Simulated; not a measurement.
# Band structure of CsPbCl₃

CsPbCl₃ in the cubic space group Pm3̄m; a = 5.605 Å. These bands were taken from a PBE calculation by the program (a plane-wave cutoff of 420 eV and 4 × 4 × 4 k-points). Dots are the computed points. Zero is the top of the valence band.

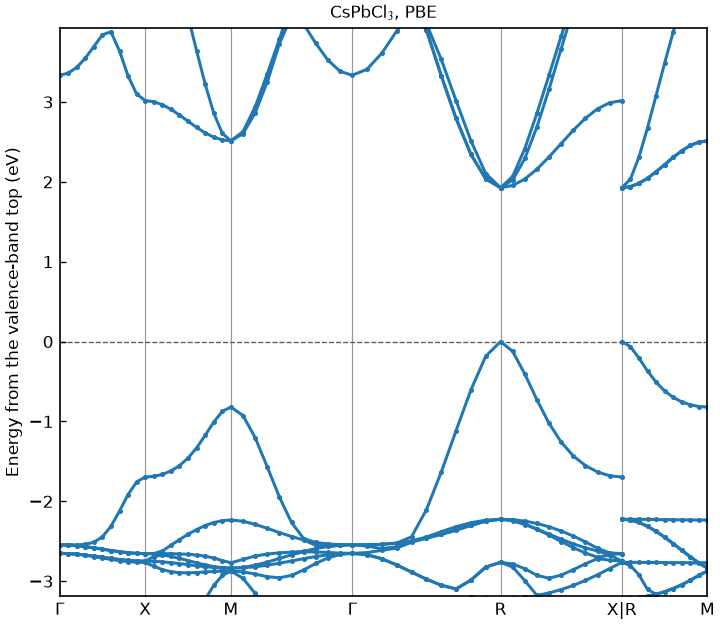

Both band edges lie at R on this path. The smallest gap on the path, 1.93 eV, is a vertical one to within 0.01 eV. PBE as a rule gives too small a gap, so the measured one is probably larger. No spin–orbit coupling is included, which for Pb changes the bands noticeably.

Cost of the run (SCF and bands, PBE, CsPbCl3, 5 atoms, k-mesh 4×4×4, cutoff 420 eV): 2.9 s of wall time on 1 × NVIDIA H100 80GB HBM3 (shared by up to 3 runs) with 3 threads of AMD EPYC 7R13 (Zen 3), shared host.
